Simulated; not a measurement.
# Sharvin conductance of Cu (Fm-3m), part 2 of 3

Aim: how many channels does Cu (Fm-3m) offer at the Fermi level, and how does that depend on direction?

unnamed code; plane-wave DFT, PBE, PAW files; ballistic transport by layer matching (Landauer), zero bias.

So far, lead conductance per cell (G₀): step 3 (current along the normal of (100)) 0.923.

## (4) Current along the normal of (110)

System of this step: Cu. Symmetry: Fm-3m, No. 225, cubic system. Conventional cell: a = 3.615 Å, b = 3.615 Å, c = 3.615 Å, α = 90.00°, β = 90.00°, γ = 90.00°. Cu has 12 Cu at 2.56 Å nearest. built on the (1 1 0) plane.

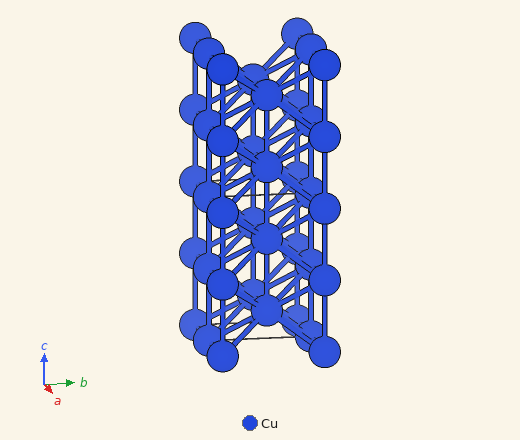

The cell of this step (copper blue). 2×1×2 cells are drawn. Some periodic images of atoms are drawn too.

Input file input.yaml:

```yaml
crystal:
  lattice:
    - [2.5561627297, 0.0, 0.0]
    - [0.0, 3.61496, 0.0]
    - [0.0, 0.0, 5.1123254594]
  atoms:
    - { symbol: Cu, position: [0.0, 0.0, 0.0] }
    - { symbol: Cu, position: [0.5, 0.5, 0.25] }
    - { symbol: Cu, position: [0.0, 0.0, 0.5] }
    - { symbol: Cu, position: [0.5, 0.5, 0.75] }
hamiltonian:
  xc: pbe
scf:
  occupations: { method: fermi_dirac, width: 0.1 }
kpoints:
  mp_grid: { grid: [15, 11, 8] }
output:
  transmission:
    leads: [[0, 0]]
    kmesh: [32, 24]
    e_range: [-0.27, 0.27]
    de: 0.036
```

On the command line:

```bash
$ dft run input.yaml --threads 8 --pin off --max-ram 15360MiB --backend cpu --events-out ev --progress --plain --runs-dir out
```

Numbers of over 12 decimals in the logs are rounded to 6 here.

What it wrote:

```text
[...]
Crystal: 4 atoms, lattice volume = 47.240 Å³
Basis set: ecut = 420 eV, 925 PW (Γ)
Bands: 46, of which v1, the nominal top of the filled ones, is band 38 counted from 1 (37 counted from 0)
Symmetry: 32 space group operations
[...]
k-points: 240 of 1320
[...]
SCF iter   1: F=—  HF=-26500.712055 eV  |F-HF|=—  |Δ(HF+E_count)|=         —  Δρ=8.03e-4  dr2=8.28e-5  ethr=1.77e-3  ⟨swp⟩=5.2  Hψ=34599  notcnv=0  defer=256
[...]
SCF iter   6: F=-26500.712570 eV  HF=-26500.712570 eV  |F-HF|=1.03e-9  |Δ(HF+E_count)|=   1.78e-8  Δρ=3.86e-6  dr2=4.57e-9  ethr=1.29e-10  ⟨swp⟩=4.5  Hψ=30218  notcnv=0
SCF 1 converged in 6 iterations: F = -26500.712570 eV  dr2 = 4.57e-9
[...]
transmission: 161 of 1547 steps passed
transmission: 315 of 1547 steps passed
[...]
transmission: 1547 of 1547 steps passed
SCF converged after 6 iterations
Free energy (F): -26500.712570 eV
[...]
Internal energy: -26500.669869 eV  (E = F + TS)
E sigma→0 (E₀):  -26500.691220 eV
Entropy (-TS):   -0.042700 eV (-10.675 meV/atom)
Fermi energy:    16.802149 eV
[...]
--- Band table (eV; the first three rows and the last of 240) ---
  k-point 0: bands = [... 34 lower, 15.1553, 15.3169, 15.3199, 16.4802, 16.4802, 18.2155, 23.8730, 26.4552, ... 4 higher]
  k-point 1: bands = [... 34 lower, 15.1220, 15.1595, 15.3042, 15.7748, 17.5201, 18.4735, 23.9068, 24.9505, ... 4 higher]
  k-point 2: bands = [... 34 lower, 14.8858, 15.0284, 15.2664, 15.3058, 18.9101, 19.1288, 23.5495, 24.0103, ... 4 higher]
  k-point 239: bands = [... 34 lower, 15.1067, 15.1067, 18.3902, 18.3902, 18.9096, 18.9096, 21.0540, 21.0540, ... 4 higher]
--- Transmission ---
  basis      : 85 plane waves across, 7 finite elements along
  points     : 221, standing for a mesh of 32 x 24
[...]
crystal 0  : Cu4, at the sites [0, 0], period 5.1123 Å: whole cells are its period
[...]
filled         : 9.9 meV over the level at which it is neutral
    channels       : 1.365885e0 a spin
[...]
slowest decay  : 0.0985 /Å at (0.0625, 0.4167)
```

It took 25 s on 8 threads of AMD EPYC 9R45, shared host; peak memory 0.72 GiB; 2.8 min of CPU time.

Numbers from this step:

```
free energy                                : -26500.7126 eV
energy at zero smearing                    : -26500.6912 eV
Fermi energy                               : 16.80 eV
cell area                                  : 9.240 Å²
ballistic conductance of the lead          : 1.14e15 S/m²
estimated errors of the lead's conductance : 0, 3, 0.1 % (band edges, k-mesh, distance from neutral)
lead conductance per cell                  : 1.365 G₀
```

Per spin. Table of open channels, zone mean, lead by energy, zero at the Fermi level:

| energy (eV) | open channels, zone mean, lead |
| --- | --- |
| -0.270 | 1.34 |
| -0.234 | 1.34 |
| -0.198 | 1.34 |
| -0.162 | 1.36 |
| -0.126 | 1.36 |
| -0.090 | 1.35 |
| -0.054 | 1.35 |
| -0.018 | 1.37 |
| 0.018 | 1.37 |
| 0.054 | 1.38 |
| 0.090 | 1.39 |
| 0.126 | 1.40 |
| 0.162 | 1.43 |
| 0.198 | 1.40 |
| 0.234 | 1.40 |
| 0.270 | 1.41 |

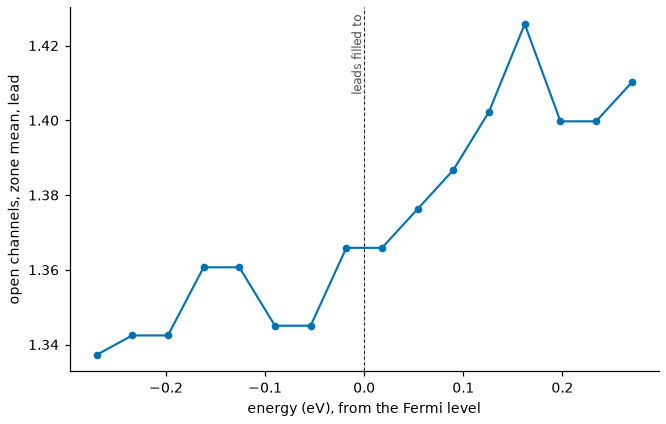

Open channels, zone mean, lead, plotted against energy.

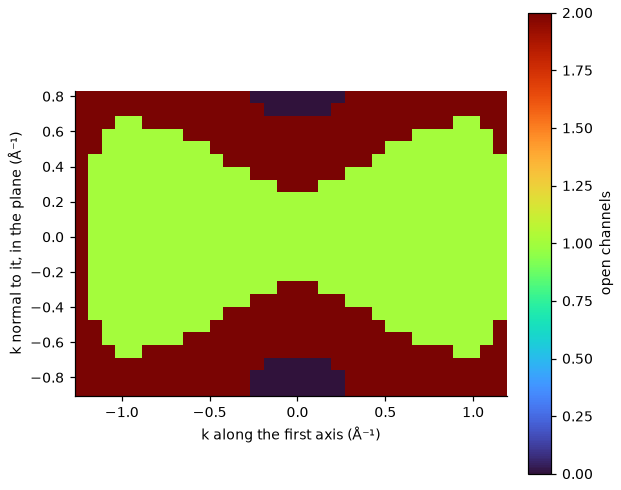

Open channels over k1 and k2. At -0.0180 eV from the Fermi level (the log's summary may quote the solved energy on the other side of it).

K parallel (0, 0); listed up to 1.5 Å⁻¹. Im kz of the slowest decaying states against energy, zero at the Fermi level:

| energy (eV) | decay 1 (Å⁻¹) | decay 2 (Å⁻¹) | decay 3 (Å⁻¹) | decay 4 (Å⁻¹) |
| --- | --- | --- | --- | --- |
| -0.270 | 0.275 | 0.768 | 0.853 | 1.08 |
| -0.234 | 0.276 | 0.774 | 0.857 | 1.09 |
| -0.198 | 0.276 | 0.780 | 0.860 | 1.09 |
| -0.162 | 0.276 | 0.785 | 0.863 | 1.10 |
| -0.126 | 0.275 | 0.791 | 0.867 | 1.10 |
| -0.090 | 0.275 | 0.796 | 0.870 | 1.11 |
| -0.054 | 0.275 | 0.802 | 0.873 | 1.11 |
| -0.018 | 0.274 | 0.807 | 0.876 | 1.12 |
| 0.018 | 0.273 | 0.812 | 0.880 | 1.12 |
| 0.054 | 0.272 | 0.817 | 0.883 | 1.13 |
| 0.090 | 0.271 | 0.822 | 0.886 | 1.13 |
| 0.126 | 0.269 | 0.826 | 0.889 | 1.14 |
| 0.162 | 0.268 | 0.831 | 0.892 | 1.14 |
| 0.198 | 0.266 | 0.835 | 0.895 | 1.14 |
| 0.234 | 0.264 | 0.839 | 0.898 | 1.15 |
| 0.270 | 0.262 | 0.844 | 0.900 | 1.15 |

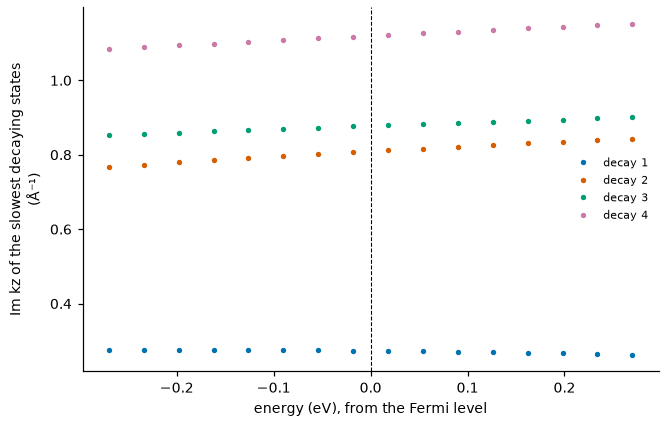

Im kz of the slowest decaying states, plotted against energy.

The ballistic conductance of the lead is 1.1e15 S/m², 4.6 % over the 1.1e15 S/m² of the last finished run, no more than the error estimates, leads' steps apart, of 2.6 and 3 % together.

## (5) Current along the normal of (111)

System of this step: Cu. It takes space group Fm-3m (No. 225, cubic). Conventional cell: a = 3.615 Å, b = 3.615 Å, c = 3.615 Å, α = 90.00°, β = 90.00°, γ = 90.00°. Nearest to Cu lie 12 Cu at 2.56 Å. built on the (1 1 1) plane.

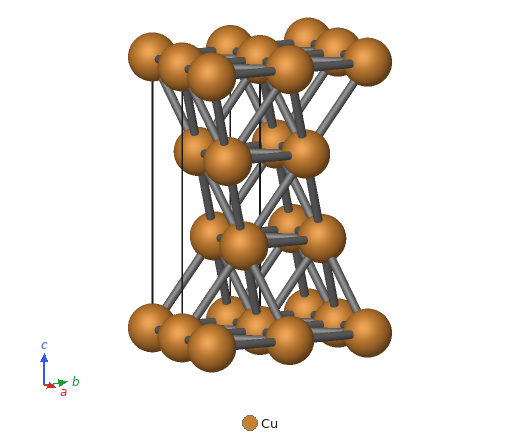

The cell of this step (copper orange). 2×2×1 cells are drawn. Some periodic images of atoms are drawn too.

Input file input.yaml:

```yaml
crystal:
  lattice:
    - [2.5561627297, 0.0, 0.0]
    - [-1.2780813649, 2.2137018601, 0.0]
    - [0.0, 0.0, 6.2612943873]
  atoms:
    - { symbol: Cu, position: [0.0, 0.0, 0.0] }
    - { symbol: Cu, position: [0.3333333333, 0.6666666667, 0.3333333333] }
    - { symbol: Cu, position: [0.6666666667, 0.3333333333, 0.6666666667] }
hamiltonian:
  xc: pbe
scf:
  occupations: { method: fermi_dirac, width: 0.1 }
kpoints:
  mp_grid: { grid: [18, 18, 7] }
output:
  transmission:
    leads: [[0, 0]]
    kmesh: [38, 38]
    e_range: [-0.27, 0.27]
    de: 0.036
```

What it wrote:

```text
[...]
Crystal: 3 atoms, lattice volume = 35.430 Å³
Basis set: ecut = 420 eV, 723 PW (Γ)
Bands: 35, of which v1, the nominal top of the filled ones, is band 29 counted from 1 (28 counted from 0)
Symmetry: 36 space group operations
[...]
k-points: 229 of 2268
[...]
SCF iter   1: F=—  HF=-19875.535898 eV  |F-HF|=—  |Δ(HF+E_count)|=         —  Δρ=8.20e-4  dr2=7.57e-5  ethr=1.77e-3  ⟨swp⟩=5.1  Hψ=26106  notcnv=0  defer=95
[...]
SCF iter   6: F=-19875.536346 eV  HF=-19875.536346 eV  |F-HF|=1.87e-9  |Δ(HF+E_count)|=   5.28e-9  Δρ=4.05e-6  dr2=4.98e-9  ethr=1.65e-10  ⟨swp⟩=3.8  Hψ=23104  notcnv=0
SCF 1 converged in 6 iterations: F = -19875.536346 eV  dr2 = 4.98e-9
[...]
transmission: 112 of 1120 steps passed
transmission: 224 of 1120 steps passed
[...]
transmission: 1120 of 1120 steps passed
SCF converged after 6 iterations
Free energy (F): -19875.536346 eV
[...]
Internal energy: -19875.506591 eV  (E = F + TS)
E sigma→0 (E₀):  -19875.521469 eV
Entropy (-TS):   -0.029755 eV (-9.918 meV/atom)
Fermi energy:    16.774521 eV
[...]
--- Band table (eV; the first three rows and the last of 229) ---
  k-point 0: bands = [... 25 lower, 14.5990, 14.9014, 14.9014, 14.9014, 14.9014, 25.3550, 25.3550, 38.5651, ... 2 higher]
  k-point 1: bands = [... 25 lower, 14.5926, 14.7705, 14.7705, 15.0239, 15.0239, 23.4120, 27.4878, 38.2362, ... 2 higher]
  k-point 2: bands = [... 25 lower, 14.6575, 14.6575, 14.9563, 15.1175, 15.1175, 21.7620, 29.7618, 37.0320, ... 2 higher]
  k-point 228: bands = [... 25 lower, 15.1349, 15.1349, 20.2912, 20.2912, 20.2912, 21.5957, 21.5957, 21.5957, ... 2 higher]
--- Transmission ---
  basis      : 55 plane waves across, 8 finite elements along
  points     : 140, standing for a mesh of 38 x 38
[...]
crystal 0  : Cu3, at the sites [0, 0], period 6.2613 Å: whole cells are its period
[...]
filled         : 22.3 meV under the level at which it is neutral
    channels       : 7.832410e-1 a spin
[...]
slowest decay  : 0.0207 /Å at (0.0789, 0.0263)
```

It took 5.5 s on 8 threads; peak memory 0.58 GiB.

Numbers from this step:

```
free energy                                : -19875.5363 eV
energy at zero smearing                    : -19875.5215 eV
Fermi energy                               : 16.77 eV
cell area                                  : 5.659 Å²
ballistic conductance of the lead          : 1.08e15 S/m²
estimated errors of the lead's conductance : 0, 2, 0.2 % (band edges, k-mesh, distance from neutral)
lead conductance per cell                  : 0.7909 G₀
```

Per spin. Open channels, zone mean, lead against energy, zero at the Fermi level:

| energy (eV) | open channels, zone mean, lead |
| --- | --- |
| -0.270 | 0.779 |
| -0.234 | 0.779 |
| -0.198 | 0.783 |
| -0.162 | 0.783 |
| -0.126 | 0.783 |
| -0.090 | 0.783 |
| -0.054 | 0.792 |
| -0.018 | 0.792 |
| 0.018 | 0.783 |
| 0.054 | 0.792 |
| 0.090 | 0.808 |
| 0.126 | 0.821 |
| 0.162 | 0.821 |
| 0.198 | 0.816 |
| 0.234 | 0.816 |
| 0.270 | 0.825 |

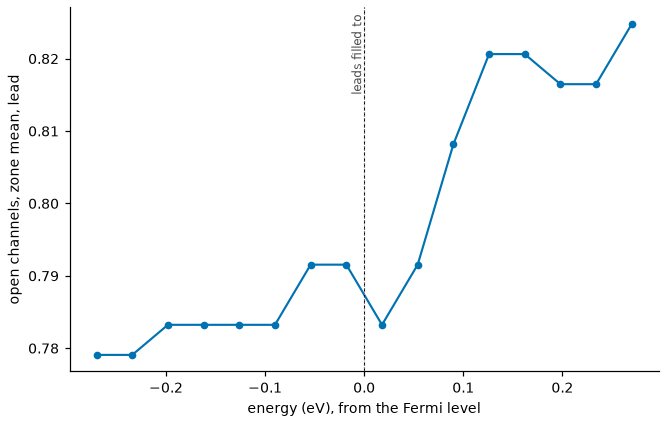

Open channels, zone mean, lead, plotted against energy.

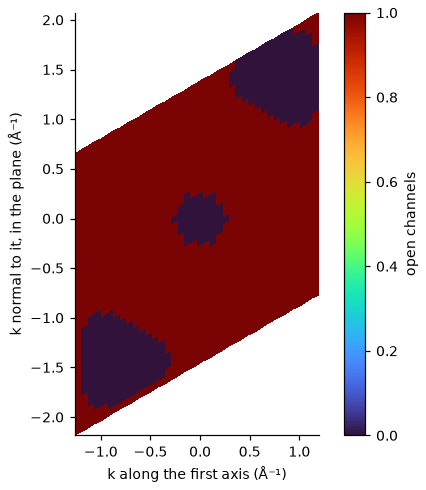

Open channels over k1 and k2. At -0.0180 eV from the Fermi level (the log's summary may quote the solved energy on the other side of it).

K parallel (0, 0); listed up to 1.5 Å⁻¹. Table of Im kz of the slowest decaying states by energy, zero at the Fermi level:

| energy (eV) | decay 1 (Å⁻¹) | decay 2 (Å⁻¹) | decay 3 (Å⁻¹) | decay 4 (Å⁻¹) |
| --- | --- | --- | --- | --- |
| -0.270 | 0.166 | 0.838 | 1.13 | 1.24 |
| -0.234 | 0.168 | 0.845 | 1.13 | 1.25 |
| -0.198 | 0.171 | 0.853 | 1.13 | 1.25 |
| -0.162 | 0.173 | 0.861 | 1.14 | 1.26 |
| -0.126 | 0.175 | 0.868 | 1.14 | 1.27 |
| -0.090 | 0.178 | 0.875 | 1.15 | 1.27 |
| -0.054 | 0.180 | 0.882 | 1.15 | 1.28 |
| -0.018 | 0.182 | 0.889 | 1.15 | 1.28 |
| 0.018 | 0.184 | 0.896 | 1.16 | 1.29 |
| 0.054 | 0.185 | 0.902 | 1.16 | 1.29 |
| 0.090 | 0.187 | 0.909 | 1.16 | 1.30 |
| 0.126 | 0.189 | 0.915 | 1.17 | 1.31 |
| 0.162 | 0.190 | 0.921 | 1.17 | 1.31 |
| 0.198 | 0.192 | 0.928 | 1.17 | 1.32 |
| 0.234 | 0.193 | 0.933 | 1.17 | 1.32 |
| 0.270 | 0.195 | 0.939 | 1.18 | 1.33 |

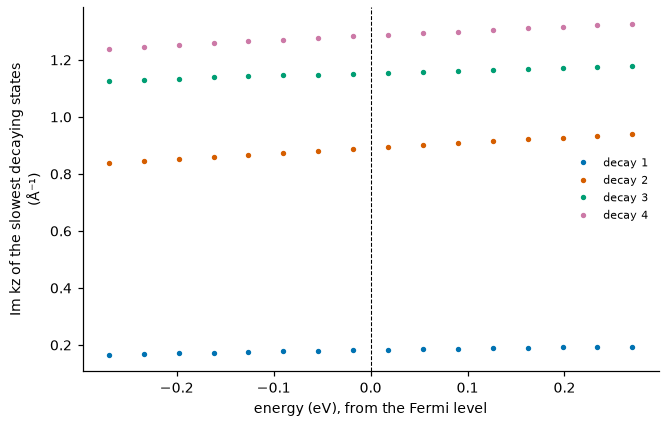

Im kz of the slowest decaying states against energy.

The ballistic conductance of the lead is 1.1e15 S/m², 5.4 % under the 1.1e15 S/m² of the last finished run.

## (6) Current along the normal of (210)

System of this step: Cu. It takes space group Fm-3m (No. 225, cubic). Conventional cell: a = 3.615 Å, b = 3.615 Å, c = 3.615 Å, α = 90.00°, β = 90.00°, γ = 90.00°. Nearest to Cu lie 12 Cu at 2.56 Å. built on the (2 1 0) plane.

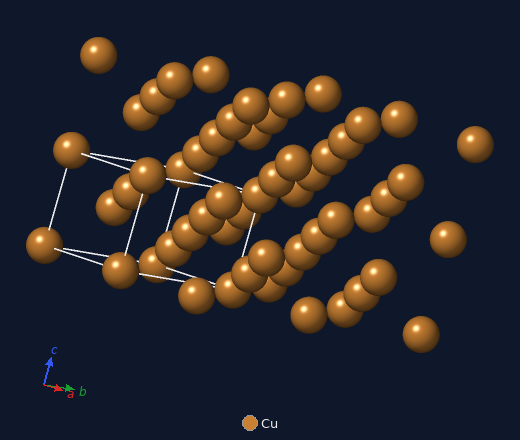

The cell of this step (copper orange). 2×2×2 cells are drawn. Some periodic images of atoms are drawn too.

Input file input.yaml:

```yaml
crystal:
  lattice:
    - [4.4274037203, 0.0, 0.0]
    - [1.4758012401, 3.2999918941, 0.0]
    - [1.4758012401, -0.6599983788, 3.2333185184]
  atoms:
    - { symbol: Cu, position: [0.0, 0.0, 0.0] }
    - { symbol: Cu, position: [0.5, 0.75, 0.25] }
    - { symbol: Cu, position: [0.0, 0.5, 0.5] }
    - { symbol: Cu, position: [0.5, 0.25, 0.75] }
hamiltonian:
  xc: pbe
scf:
  occupations: { method: fermi_dirac, width: 0.1 }
kpoints:
  mp_grid: { grid: [12, 12, 12] }
output:
  transmission:
    leads: [[0, 0]]
    kmesh: [26, 26]
    e_range: [-0.27, 0.27]
    de: 0.036
```

What it wrote:

```text
[...]
Crystal: 4 atoms, lattice volume = 47.240 Å³
Basis set: ecut = 420 eV, 929 PW (Γ)
Bands: 46, of which v1, the nominal top of the filled ones, is band 38 counted from 1 (37 counted from 0)
Symmetry: 64 space group operations
[...]
k-points: 163 of 1728
[...]
SCF iter   1: F=—  HF=-26500.714083 eV  |F-HF|=—  |Δ(HF+E_count)|=         —  Δρ=7.44e-4  dr2=6.69e-5  ethr=1.77e-3  ⟨swp⟩=5.1  Hψ=23550  notcnv=0  defer=184
[...]
SCF iter   6: F=-26500.714625 eV  HF=-26500.714625 eV  |F-HF|=2.40e-10  |Δ(HF+E_count)|=   2.13e-8  Δρ=3.06e-6  dr2=3.07e-9  ethr=7.89e-11  ⟨swp⟩=4.5  Hψ=21924  notcnv=0
SCF 1 converged in 6 iterations: F = -26500.714625 eV  dr2 = 3.07e-9
[...]
transmission: 76 of 732 steps passed
transmission: 148 of 732 steps passed
[...]
transmission: 732 of 732 steps passed
SCF converged after 6 iterations
Free energy (F): -26500.714625 eV
[...]
Internal energy: -26500.675822 eV  (E = F + TS)
E sigma→0 (E₀):  -26500.695224 eV
Entropy (-TS):   -0.038804 eV (-9.701 meV/atom)
Fermi energy:    16.793250 eV
[...]
--- Band table (eV; the first three rows and the last of 163) ---
  k-point 0: bands = [... 34 lower, 15.3183, 15.3197, 15.3197, 18.2153, 22.9468, 22.9468, 22.9468, 22.9468, ... 4 higher]
  k-point 1: bands = [... 34 lower, 15.2814, 15.2820, 15.3094, 18.3041, 21.4903, 22.4890, 22.5136, 23.6530, ... 4 higher]
  k-point 2: bands = [... 34 lower, 15.1777, 15.1785, 15.2828, 18.4926, 19.6510, 21.5395, 22.2951, 24.5821, ... 4 higher]
  k-point 162: bands = [... 34 lower, 15.3183, 15.3183, 15.3189, 15.3189, 18.2155, 18.2155, 23.8730, 23.8730, ... 4 higher]
--- Transmission ---
  basis      : 131 plane waves across, 4 finite elements along
  points     : 183, standing for a mesh of 26 x 26
[...]
crystal 0  : Cu4, at the sites [0, 0], period 3.2333 Å: whole cells are its period
[...]
filled         : 3.0 meV over the level at which it is neutral
    channels       : 2.164201e0 a spin
[...]
```

Elapsed: 46 s, on 8 threads; peak memory 0.75 GiB.

This step gave:

```yaml
free_energy: -26500.7146 eV
energy_at_zero_smearing: -26500.6952 eV
fermi_energy: 16.79 eV
cell_area: 14.61 Å²
ballistic_conductance_of_the_lead: 1.14e15 S/m²
estimated_errors_of_the_lead_s_conductance: 0, 1.9, 0 % (band edges, k-mesh, distance from neutral)
lead_conductance_per_cell: 2.148 G₀
```

Per spin. The open channels, zone mean, lead by energy, zero at the Fermi level:

| energy (eV) | open channels, zone mean, lead |
| --- | --- |
| -0.270 | 2.08 |
| -0.234 | 2.10 |
| -0.198 | 2.10 |
| -0.162 | 2.09 |
| -0.126 | 2.11 |
| -0.090 | 2.13 |
| -0.054 | 2.13 |
| -0.018 | 2.15 |
| 0.018 | 2.16 |
| 0.054 | 2.15 |
| 0.090 | 2.14 |
| 0.126 | 2.16 |
| 0.162 | 2.16 |
| 0.198 | 2.17 |
| 0.234 | 2.17 |
| 0.270 | 2.18 |

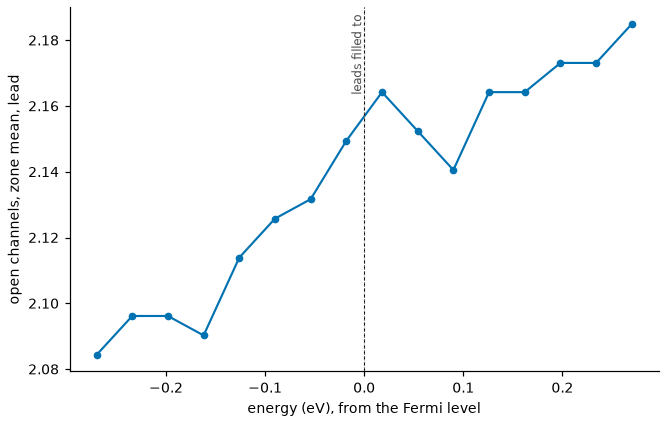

Open channels, zone mean, lead against energy.

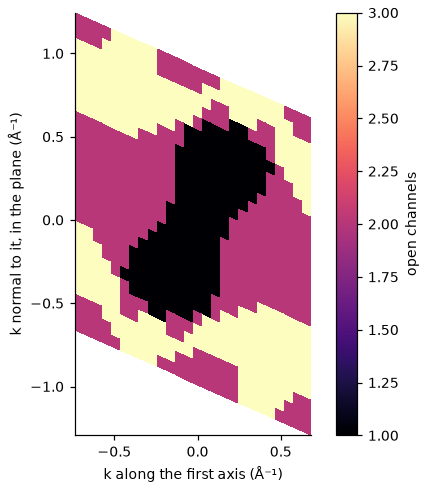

Open channels over k1 and k2. At -0.0180 eV from the Fermi level (the log's summary may quote the solved energy on the other side of it).

K parallel (0, 0); listed up to 1.5 Å⁻¹. Table of Im kz of the slowest decaying states by energy, zero at the Fermi level:

| energy (eV) | decay 1 (Å⁻¹) | decay 2 (Å⁻¹) | decay 3 (Å⁻¹) | decay 4 (Å⁻¹) |
| --- | --- | --- | --- | --- |
| -0.270 | 0.329 | 0.710 | 0.817 | 0.823 |
| -0.234 | 0.331 | 0.716 | 0.819 | 0.828 |
| -0.198 | 0.333 | 0.722 | 0.820 | 0.832 |
| -0.162 | 0.334 | 0.728 | 0.821 | 0.837 |
| -0.126 | 0.336 | 0.733 | 0.822 | 0.842 |
| -0.090 | 0.337 | 0.738 | 0.823 | 0.846 |
| -0.054 | 0.338 | 0.743 | 0.824 | 0.850 |
| -0.018 | 0.339 | 0.747 | 0.825 | 0.855 |
| 0.018 | 0.340 | 0.752 | 0.825 | 0.859 |
| 0.054 | 0.341 | 0.756 | 0.826 | 0.863 |
| 0.090 | 0.341 | 0.760 | 0.826 | 0.867 |
| 0.126 | 0.341 | 0.763 | 0.827 | 0.871 |
| 0.162 | 0.341 | 0.767 | 0.827 | 0.875 |
| 0.198 | 0.341 | 0.770 | 0.827 | 0.879 |
| 0.234 | 0.341 | 0.773 | 0.827 | 0.883 |
| 0.270 | 0.341 | 0.776 | 0.826 | 0.886 |

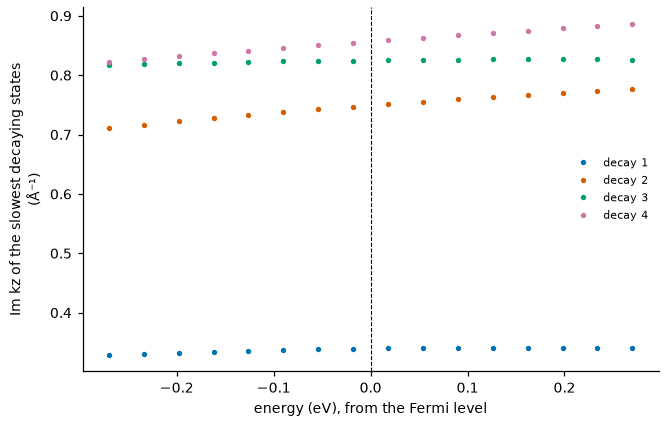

Im kz of the slowest decaying states, plotted against energy.

The ballistic conductance of the lead is 1.1e15 S/m², 5.2 % over the 1.1e15 S/m² of the last finished run.

(Continued in part 3 of 3.)

[Logs are printed without paths, hosts, clocks, repeated set-up lines and the standing remarks that a program may print on its own settings, such as how far it seeks lower states.]

[Hosts, paths, dates, database ids (printed as entryN), source tags and the programs' standing remarks are cut or masked in the printed files.]
